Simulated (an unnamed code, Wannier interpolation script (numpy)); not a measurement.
**Strain and the Hall conductivities of LaS**

How sensitive is the Hall response of LaS to the lattice?

Main program and level: unnamed code; PBE, plane waves, spinors with spin–orbit coupling; Wannier interpolation.

### Step 1. Set-up

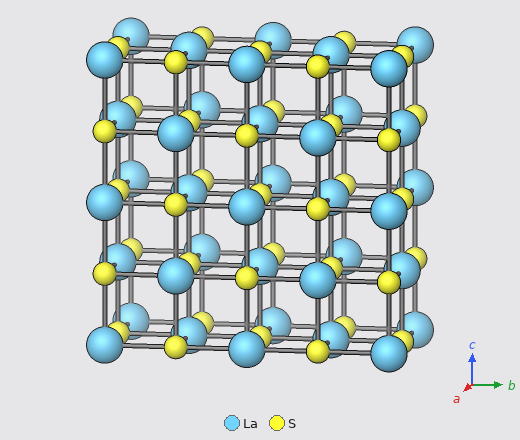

The starting structure, seen slightly off an axis (lanthanum blue, sulfur yellow). 1×2×2 cells are drawn. This picture shows the conventional cell, with its axes. Some periodic images of atoms are drawn too.

As a file:

```cif
data_structure
_symmetry_space_group_name_H-M 'P 1'
_symmetry_Int_Tables_number 1
_cell_length_a 4.1394
_cell_length_b 4.1394
_cell_length_c 4.1394
_cell_angle_alpha 60.000
_cell_angle_beta 60.000
_cell_angle_gamma 60.000
_cell_volume 50.15
loop_
_atom_site_label
_atom_site_type_symbol
_atom_site_fract_x
_atom_site_fract_y
_atom_site_fract_z
_atom_site_occupancy
La1 La 0.00000 0.00000 0.00000 1
S2 S 0.50000 0.50000 0.50000 1
```

The cell is taken from the Crystallography Open Database. 

### Step 2. Self-consistent run, the unnamed code

A spin Hall current needs spin–orbit coupling here, so the states are spinors from the start. The run fixes the density and the energy scale for the windows of the Wannier step. A path through the zone is solved too, as a test for the model.

Input file input.yaml:

```yaml
crystal:
  lattice:
    - [0.0, 2.927, 2.927]
    - [2.927, 0.0, 2.927]
    - [2.927, 2.927, 0.0]
  atoms:
    - { symbol: La, position: [0.0, 0.0, 0.0] }
    - { symbol: S, position: [0.5, 0.5, 0.5] }
kpoints:
  mp_grid: { grid: [6, 6, 6] }
  band_path:
    path:
      - [0.0, 0.0, 0.0]
      - [0.5, 0.0, 0.5]
      - [0.625, 0.25, 0.625]
      - [0.375, 0.375, 0.75]
      - [0.0, 0.0, 0.0]
      - [0.5, 0.5, 0.5]
    npoints: 15
scf:
  occupations: { method: fermi_dirac, width: 0.05 }
  n_extra_bands: 27
  max_iter: 120
hamiltonian:
  xc: pbe
magnetization:
  noncollinear: true
  spin_orbit: true
output:
  write_bands: true
  eigenvalues: true
checkpoint:
  write: ck
```

Run with:

```console
> dft run input.yaml --threads 4 --pin off --max-ram 9216MiB --backend cpu --events-out ev --progress --plain --runs-dir out
```

Numbers of over 12 decimals in the logs are rounded to 6 here.

Log:

```text
scf.n_extra_bands = 27 over 17 filled bands (N_el = 17.0): the run solves 44 bands
Engine: dft, x86_64-unknown-linux-gnu
Pseudopotentials: kind: paw_fr
Pseudopotential: La, paw_fr, valence charge 11, recommended cutoff 420 eV (normal), La.paw#standard-fr
Pseudopotential: S, paw_fr, valence charge 6, recommended cutoff 420 eV (normal), S.paw#standard-fr
Functional definition: PBE
[...]
k-point 0: bands = [... 13 lower, 8.5264, 8.5264, 8.5264, 11.9183, 11.9183, 11.9183, 11.9183, 12.0082, ... 23 higher]
  k-point 1: bands = [... 13 lower, 7.9579, 8.0209, 8.0209, 11.8834, 11.8834, 12.2963, 12.2963, 12.3441, ... 23 higher]
  k-point 2: bands = [... 13 lower, 7.2616, 7.2981, 7.2981, 12.3107, 12.3107, 12.9804, 12.9804, 13.0160, ... 23 higher]
  k-point 15: bands = [... 13 lower, 7.9265, 8.1522, 8.1522, 11.1707, 11.1707, 12.9955, 12.9955, 13.3666, ... 23 higher]
[key lines of the parts left out:]
SCF converged after 7 iterations
Magnetization: |M| = 0.0000 μB,  M = (+0.0000, +0.0000, +0.0000) μB
Free energy (F): -7161.846106 eV
Fermi energy:    11.865260 eV
```

Elapsed: 4.2 s, on 4 threads of Intel Xeon Platinum 8488C (Sapphire Rapids), shared host; peak memory 0.59 GiB.

This step gave:

| Property | Result |
| --- | --- |
| Fermi energy | 11.87 eV |

The run, held to time reversal, converged; its Fermi energy lies at 11.87 eV on this program's zero.

### Step 3. Wannier functions

Hall sums need up to millions of k-points, far too many to solve directly. Wannier functions carry the Hamiltonian from a coarse mesh to any point. States in the frozen window are kept exactly on the mesh, and the wide outer window gives the s and p orbitals states to project on.

Trial orbitals: La 6s, La 5d, La 4f, S 3s and S 3p (34 spinor functions). The windows are counted from the Fermi energy of the run before: outer to 12.7 eV above it, frozen to 2.1 eV.

input.yaml, the sections that differ from step 2:

```yaml
kpoints:
  mp_grid: { grid: [6, 6, 6] }
checkpoint:
  read: ck
output:
  wannier:
    kmesh: [4, 4, 4]
    projections:
      - { species: La, l: s, shell: 6 }
      - { species: La, l: d, shell: 5 }
      - { species: La, l: f, shell: 4 }
      - { species: S, l: s, shell: 3 }
      - { species: S, l: p, shell: 3 }
    seedname: w
    disentanglement:
      window: [-2.32, 24.59]
      frozen_window: [-2.32, 13.95]
      conv_tol: 1.0e-07
      mix: 1.0
    minimise: true
    conv_tol: 1.0e-05
    max_iter: 1500
    write_tb: true
# crystal, scf, hamiltonian, magnetization: as in step 2
```

Log:

```text
La: projections on atomic orbitals take those of the free atom [Kr 4d10] 4f0 5s2 5p6 5d1 6s2, of charge +0.00 (hamiltonian.pseudopotentials.projection_atoms); the dataset's partial waves leave at most 8.5e-6 of an orbital's norm unspanned inside its sphere
[...]
Crystal: 2 atoms, lattice volume = 50.153 Å³
Basis set: ecut = 420 eV, 941 PW (Γ)
[...]
WARN: <dir> 312 periodic images of 294 elements of H(R) lie 4.88e-4 to 1.95e-3 Å beyond their element's nearest image, near the 9.77e-4 Å window within which an element is shared among its images; whether they share it moves the interpolated H(k) by 5.2e-2 eV (Frobenius norm, root mean square over the Brillouin zone); at the model's own mesh points H(k) does not change
[key lines of the parts left out:]
SCF converged after 3 iterations
Magnetization: |M| = 0.0000 μB,  M = (+0.0000, +0.0000, +0.0000) μB
Free energy (F): -7161.846106 eV
Fermi energy:    11.865272 eV
```

Wall time 8.2 s (4 threads); peak memory 0.63 GiB; 24 s of CPU time.

This step gave:

```
gauge-invariant spread                         : 40.79 Å²
total spread                                   : 48.51 Å²
line searches of the spread                    : 50
subspace iterations                            : 22
mean miss of frozen states between mesh points : 0.003045 eV
```

### Step 4. Berry-phase sums

Now the model is summed over the zone. Several meshes show the convergence; the finer ones use the symmetry of the state to skip equivalent points.

A script picks the subspace from the projections, lowers the spread by a short descent, and takes spin and orbital operators from the orthonormalised projections. Pairs of states closer than 0.02 eV are damped in the spin and orbital sums (the key broadening serves the optics alone). Meshes are rounded to multiples of the Wannier mesh, and the results are averaged over the point group, which imposes its zeros and equalities. The tops of the windows are set anew from the energies on the Wannier mesh. 

Input file berry.in:

```
seed = w
model = projections
fermi_energy = 11.86526
temperature = 300
threads = 4
electrons = 9
meshes = 28 28 28  60 60 60  92 92 92
reduce_mesh = true
outer_window = -2.32 23.62
frozen_window = -2.32 14.20
subspace_iterations = 15
spread_steps = 150
start = atomic
broadening = 0.05
bands_file = bands.tsv
path = 0 0 0  0.5 0 0.5  0.625 0.25 0.625  0.375 0.375 0.75  0 0 0  0.5 0.5 0.5
check_window = 1.5
```

Run with:

```console
> python berry.py berry.in
```

Log:

```text
Wannier interpolation of Berry-phase quantities

 bands 54, functions 34, k-points 64 (4 4 4), neighbours 8
 states in the outer window: 36 to 44; frozen: 22 to 32
 subspace: Omega_I = 45.5777 A^2 after 12 iterations; least singular value of the projections 2.87e-01; spread descent 21 steps; share on the trial orbitals 0.9916
 total spread 57.5568 A^2
   n      centre (A)                     spread (A^2)
   1    0.0000    0.0000    0.0000     4.6195
   2    0.0000    0.0000    0.0000     4.6195
   3    0.0000    0.0000    0.0000     2.3384
   4    0.0000    0.0000    0.0000     2.3384
   5    0.0000    0.0000    0.0000     2.6215
   6    0.0000    0.0000    0.0000     2.6215
[...]
sums are averaged over 96 operations of the point group (48 with time reversal)
 Fermi level of the model for 9 electrons at 300 K: 11.7091 eV (-156 meV from the typed one)

 bands on the path within 1.5 eV of the Fermi level: miss against the run's own, r.m.s. 70.3 meV, largest 220 meV (762 levels)
 model ready after 10 s

 anomalous Hall conductivity at the Fermi level (S/cm)
   mesh            T = 0: yz          zx          xy    |  T: yz          zx          xy       seconds   points summed
   28   28   28          0.0         0.0         0.0  |         0.0         0.0         0.0      19.7     21952
   60   60   60          0.0         0.0         0.0  |         0.0         0.0         0.0       6.5      7680
   92   92   92          0.0         0.0         0.0  |         0.0         0.0         0.0      15.5     23296
 mesh 28 28 28: spin Hall z:xy x:yz y:zx     -22.9     -22.9     -22.9; orbital     524.0     524.0     524.0; Nernst   0.000   0.000   0.000
 mesh 60 60 60: spin Hall z:xy x:yz y:zx     -22.9     -22.9     -22.9; orbital     524.3     524.3     524.3; Nernst   0.000   0.000   0.000
 mesh 92 92 92: spin Hall z:xy x:yz y:zx     -22.9     -22.9     -22.9; orbital     524.0     524.0     524.0; Nernst   0.000   0.000   0.000
 largest part removed by the averaging on the shifted mesh 28 28 28 (noise of model and mesh): ahc 0, shc 0, ohc 1

 at the Fermi level, T = 300 K: states below 9.000, density of states 1.128 /eV a cell
[...]
plasma energies xx yy zz (eV):    6.067    6.067    6.067
[...]
spin Hall conductivity ((hbar/e) S/cm); rows current, columns field
   x         0.0        0.0        0.0
             0.0        0.0      -22.9
             0.0       22.9        0.0
   y         0.0        0.0       22.9
             0.0        0.0        0.0
           -22.9        0.0        0.0
   z         0.0      -22.9        0.0
            22.9        0.0        0.0
             0.0        0.0        0.0
 orbital (atom-centred) Hall conductivity ((hbar/e) S/cm); rows current, columns field
   x         0.0        0.0        0.0
             0.0        0.0      524.0
             0.0     -524.0        0.0
   y         0.0        0.0     -524.0
             0.0        0.0        0.0
           524.0        0.0        0.0
   z         0.0      524.0        0.0
          -524.0        0.0        0.0
             0.0        0.0        0.0
[...]
done after 51 s
```

Wall time 52 s (4 threads); peak memory 0.34 GiB; 2.8 min of CPU time.

The model misses the run's bands near the Fermi energy by more than 50 meV r.m.s. or 400 meV, so its sums are not taken as properties.

This step gave:

| Property | Result |
| --- | --- |
| least singular value of the projections | 0.2874 |
| miss along the path near the Fermi energy, r.m.s. | 0.07028 eV |
| miss along the path near the Fermi energy, largest | 0.2200 eV |

### Step 5. The state with spin–orbit coupling, the unnamed code

The cell is changed (axial strain -0.040, counted from the unstrained cell), and the chain is run anew.

The cell differs from the one that the last finished run ended in (a 4.139 → 4.101 Å, b 4.139 → 4.101 Å, c 4.139 → 4.225 Å, α 60.0 → 59.0°, β 60.0 → 59.0°, γ 60.0 → 62.0°).

input.yaml, the sections that differ from step 3:

```yaml
crystal:
  lattice:
    - [0.0, 2.98735687, 2.80992]
    - [2.98735687, 0.0, 2.80992]
    - [2.98735687, 2.98735687, 0.0]
  atoms:
    - { symbol: La, position: [0.0, 0.0, 0.0] }
    - { symbol: S, position: [0.5, 0.5, 0.5] }
kpoints:
  mp_grid: { grid: [6, 6, 6] }
  band_path:
    path:
      - [0.0, 0.0, 0.0]
      - [0.0, 0.5, 0.5]
      - [0.25, 0.75, 0.5]
      - [0.0, 0.5, 0.0]
      - [0.0, 0.0, 0.0]
      - [0.5, 0.5, 0.0]
    npoints: 15
output:
  write_bands: true
  eigenvalues: true
checkpoint:
  write: ck
# scf, hamiltonian, magnetization: as in step 3
```

Run with:

```console
> dft run input.yaml --threads 4 --pin off --max-ram 9216MiB --backend cpu --events-out ev --progress --plain --runs-dir out
```

Log:

```text
[...]
Crystal: 2 atoms, lattice volume = 50.153 Å³
Basis set: ecut = 420 eV, 949 PW (Γ)
Bands: 44, of which v1, the nominal top of the filled ones, is band 17 counted from 1 (16 counted from 0)
Symmetry: 16 space group operations + 16 with time reversal
[...]
k-points: 30 of 216
Projection manifold: j_resolved (fully-relativistic pseudo-atomic orbitals)
[...]
k-point 0: bands = [... 13 lower, 8.4288, 8.6925, 8.6925, 11.7471, 11.7471, 11.8022, 11.8022, 12.3287, ... 23 higher]
  k-point 1: bands = [... 13 lower, 7.9229, 8.0753, 8.0753, 11.8576, 11.8576, 12.1963, 12.1963, 12.4938, ... 23 higher]
  k-point 2: bands = [... 13 lower, 7.2464, 7.2826, 7.2826, 12.3239, 12.3239, 12.9666, 12.9666, 13.0534, ... 23 higher]
  k-point 29: bands = [... 13 lower, 8.4424, 8.5012, 8.5012, 9.8761, 9.8761, 13.3221, 13.3221, 13.3603, ... 23 higher]
[key lines of the parts left out:]
SCF converged after 7 iterations
Magnetization: |M| = 0.0000 μB,  M = (+0.0000, +0.0000, +0.0000) μB
Free energy (F): -7161.769572 eV
Fermi energy:    11.836047 eV
```

Wall time 5 s (4 threads); peak memory 0.61 GiB; 18 s of CPU time.

This step gave:

- Fermi energy: 11.84 eV

The run, held to time reversal, converged; its Fermi energy lies at 11.84 eV on this program's zero.

### Step 6. The Wannier set

The Wannier step is made anew for this run.

Trial orbitals: La 6s, La 5d, La 4f, S 3s and S 3p (34 spinor functions). The windows are counted from the Fermi energy of the run before: outer to 13.6 eV above it, frozen to 2.2 eV.

input.yaml, the sections that differ from step 5:

```yaml
kpoints:
  mp_grid: { grid: [6, 6, 6] }
checkpoint:
  read: ck
output:
  wannier:
    kmesh: [4, 4, 4]
    projections:
      - { species: La, l: s, shell: 6 }
      - { species: La, l: d, shell: 5 }
      - { species: La, l: f, shell: 4 }
      - { species: S, l: s, shell: 3 }
      - { species: S, l: p, shell: 3 }
    seedname: w
    disentanglement: { window: [-2.33, 25.47], frozen_window: [-2.33, 14.04] }
# crystal, scf, hamiltonian, magnetization: as in step 5
```

Log:

```text
[...]
Crystal: 2 atoms, lattice volume = 50.153 Å³
Basis set: ecut = 420 eV, 949 PW (Γ)
Bands: 44, of which v1, the nominal top of the filled ones, is band 17 counted from 1 (16 counted from 0)
Symmetry: 16 space group operations + 16 with time reversal
[...]
k-points: 30 of 216
Projection manifold: j_resolved (fully-relativistic pseudo-atomic orbitals)
[...]
k-point 0: bands = [... 13 lower, 8.4288, 8.6925, 8.6925, 11.7470, 11.7470, 11.8021, 11.8021, 12.3287, ... 23 higher]
  k-point 1: bands = [... 13 lower, 7.9229, 8.0753, 8.0753, 11.8576, 11.8576, 12.1962, 12.1962, 12.4938, ... 23 higher]
  k-point 2: bands = [... 13 lower, 7.2464, 7.2826, 7.2826, 12.3239, 12.3239, 12.9666, 12.9666, 13.0533, ... 23 higher]
  k-point 29: bands = [... 13 lower, 8.4424, 8.5012, 8.5012, 9.8761, 9.8761, 13.3221, 13.3221, 13.3603, ... 23 higher]
[key lines of the parts left out:]
SCF converged after 3 iterations
Magnetization: |M| = 0.0000 μB,  M = (+0.0000, +0.0000, +0.0000) μB
Free energy (F): -7161.769572 eV
Fermi energy:    11.836028 eV
```

Run time: 6.6 s. Hardware: 4 threads; peak memory 0.65 GiB.

The run wrote the overlaps, projections and energies for the next step.

### Step 7. Interpolation on dense meshes

The script again builds its own model from the overlaps and sums it.

Input file berry.in:

```
seed = w
model = projections
fermi_energy = 11.83605
temperature = 300
threads = 4
electrons = 9
meshes = 20 20 20  40 40 40  64 64 64
reduce_mesh = true
outer_window = -2.33 25.19
frozen_window = -2.33 14.29
subspace_iterations = 15
spread_steps = 150
start = atomic
broadening = 0.05
bands_file = bands.tsv
path = 0 0 0  0 0.5 0.5  0.25 0.75 0.5  -0 0.5 -0  0 0 0  0.5 0.5 0
check_window = 1.5
```

Run with:

```console
> python berry.py berry.in
```

Log:

```text
Wannier interpolation of Berry-phase quantities

 bands 56, functions 34, k-points 64 (4 4 4), neighbours 12
 states in the outer window: 38 to 46; frozen: 22 to 32
 subspace: Omega_I = 44.6923 A^2 after 15 iterations; least singular value of the projections 2.79e-01; spread descent 21 steps; share on the trial orbitals 0.9907
 total spread 56.3665 A^2
   n      centre (A)                     spread (A^2)
   1    0.0000    0.0000    0.0000     4.4504
   2    0.0000    0.0000    0.0000     4.4504
   3    0.0000    0.0000    0.0000     2.2193
   4    0.0000    0.0000    0.0000     2.2193
   5    0.0000    0.0000    0.0000     2.5799
   6    0.0000    0.0000    0.0000     2.5799
[...]
sums are averaged over 32 operations of the point group (16 with time reversal)
 Fermi level of the model for 9 electrons at 300 K: 11.7123 eV (-124 meV from the typed one)

 bands on the path within 1.5 eV of the Fermi level: miss against the run's own, r.m.s. 79.2 meV, largest 348 meV (762 levels)
 model ready after 8 s

 anomalous Hall conductivity at the Fermi level (S/cm)
   mesh            T = 0: yz          zx          xy    |  T: yz          zx          xy       seconds   points summed
   20   20   20          0.0         0.0         0.0  |         0.0         0.0         0.0       5.3      8000
   40   40   40          0.0         0.0         0.0  |         0.0         0.0         0.0       4.7      6528
   64   64   64          0.0         0.0         0.0  |         0.0         0.0         0.0      15.1     22336
 mesh 20 20 20: spin Hall z:xy x:yz y:zx     -83.2     -16.8     -14.7; orbital     702.9     573.2     371.5; Nernst   0.000   0.000   0.000
 mesh 40 40 40: spin Hall z:xy x:yz y:zx     -84.4     -16.7     -14.5; orbital     704.2     573.2     370.7; Nernst   0.000   0.000   0.000
 mesh 64 64 64: spin Hall z:xy x:yz y:zx     -84.3     -16.6     -14.5; orbital     703.9     572.6     370.6; Nernst   0.000   0.000   0.000
 largest part removed by the averaging on the shifted mesh 20 20 20 (noise of model and mesh): ahc 0, shc 0, ohc 6

 at the Fermi level, T = 300 K: states below 9.000, density of states 1.121 /eV a cell
[...]
plasma energies xx yy zz (eV):    5.952    5.952    6.398
[...]
spin Hall conductivity ((hbar/e) S/cm); rows current, columns field
   x         0.0        0.0        0.0
             0.0        0.0      -16.6
             0.0       14.5        0.0
   y         0.0        0.0       16.6
             0.0        0.0        0.0
           -14.5        0.0        0.0
   z         0.0      -84.3        0.0
            84.3        0.0        0.0
             0.0        0.0        0.0
 orbital (atom-centred) Hall conductivity ((hbar/e) S/cm); rows current, columns field
   x         0.0        0.0        0.0
             0.0        0.0      572.6
             0.0     -370.6        0.0
   y         0.0        0.0     -572.6
             0.0        0.0        0.0
           370.6        0.0        0.0
   z         0.0      703.9        0.0
          -703.9        0.0        0.0
             0.0        0.0        0.0
[...]
done after 33 s
```

The job ended after 33 s (4 threads; peak memory 0.33 GiB).

The model misses the run's bands near the Fermi energy by more than 50 meV r.m.s. or 400 meV, so its sums are not taken as properties.

This step gave:

| Quantity | Value |
| --- | --- |
| least singular value of the projections | 0.2795 |
| miss along the path near the Fermi energy, r.m.s. | 0.07922 eV |
| miss along the path near the Fermi energy, largest | 0.3484 eV |

### Step 8. SCF on spinors, the unnamed code

The cell is changed (volume strain -0.030, counted from the unstrained cell), and the chain is run anew.

The cell differs from the one that the last finished run ended in (c 4.225 → 4.098 Å, α 59.0 → 60.0°, β 59.0 → 60.0°, γ 62.0 → 60.0°; other edges change by under 0.2 %).

input.yaml, the sections that differ from step 6:

```yaml
crystal:
  lattice:
    - [0.0, 2.89743232, 2.89743232]
    - [2.89743232, 0.0, 2.89743232]
    - [2.89743232, 2.89743232, 0.0]
  atoms:
    - { symbol: La, position: [0.0, 0.0, 0.0] }
    - { symbol: S, position: [0.5, 0.5, 0.5] }
kpoints:
  mp_grid: { grid: [6, 6, 6] }
  band_path:
    path:
      - [0.0, 0.0, 0.0]
      - [0.5, 0.0, 0.5]
      - [0.625, 0.25, 0.625]
      - [0.375, 0.375, 0.75]
      - [0.0, 0.0, 0.0]
      - [0.5, 0.5, 0.5]
    npoints: 15
output:
  write_bands: true
  eigenvalues: true
checkpoint:
  write: ck
# scf, hamiltonian, magnetization: as in step 6
```

Run with:

```console
> dft run input.yaml --threads 4 --pin off --max-ram 9216MiB --backend cpu --events-out ev --progress --plain --runs-dir out
```

Log:

```text
[...]
Crystal: 2 atoms, lattice volume = 48.649 Å³
Basis set: ecut = 420 eV, 941 PW (Γ)
Bands: 44, of which v1, the nominal top of the filled ones, is band 17 counted from 1 (16 counted from 0)
Symmetry: 48 space group operations + 48 with time reversal
[...]
k-points: 16 of 216
Projection manifold: j_resolved (fully-relativistic pseudo-atomic orbitals)
[...]
k-point 0: bands = [... 13 lower, 8.9152, 8.9152, 8.9152, 12.2965, 12.2965, 12.2965, 12.2965, 12.3859, ... 23 higher]
  k-point 1: bands = [... 13 lower, 8.3174, 8.3814, 8.3814, 12.2680, 12.2680, 12.6924, 12.6924, 12.7394, ... 23 higher]
  k-point 2: bands = [... 13 lower, 7.5886, 7.6252, 7.6252, 12.7271, 12.7271, 13.4345, 13.4345, 13.4692, ... 23 higher]
  k-point 15: bands = [... 13 lower, 8.3522, 8.5866, 8.5866, 11.5350, 11.5350, 13.4576, 13.4576, 13.8759, ... 23 higher]
[key lines of the parts left out:]
SCF converged after 7 iterations
Magnetization: |M| = 0.0000 μB,  M = (+0.0000, +0.0000, +0.0000) μB
Free energy (F): -7161.823044 eV
Fermi energy:    12.252724 eV
```

Wall time 4 s (4 threads); peak memory 0.57 GiB; 14 s of CPU time.

Read from the output:

```
Fermi energy : 12.25 eV
```

The run, held to time reversal, converged; its Fermi energy lies at 12.25 eV on this program's zero.

[end of part 1 of 2]

[Logs and program files are shortened in this print: banners, set-up blocks, solver, clock and traceback lines can be left out without a mark of their own.]

[Logs are printed without paths, hosts, clocks, repeated set-up lines and the standing remarks that a program may print on its own settings, such as how far it seeks lower states.]

[Hosts, paths, dates, database ids (printed as entryN), source tags and the programs' standing remarks are cut or masked in the printed files.]

[Where a cell is said to come from a database of computed structures, the database is the Materials Project.]

[Lattice constants of own cells that a recipe calls measured were typed without a cited source.]
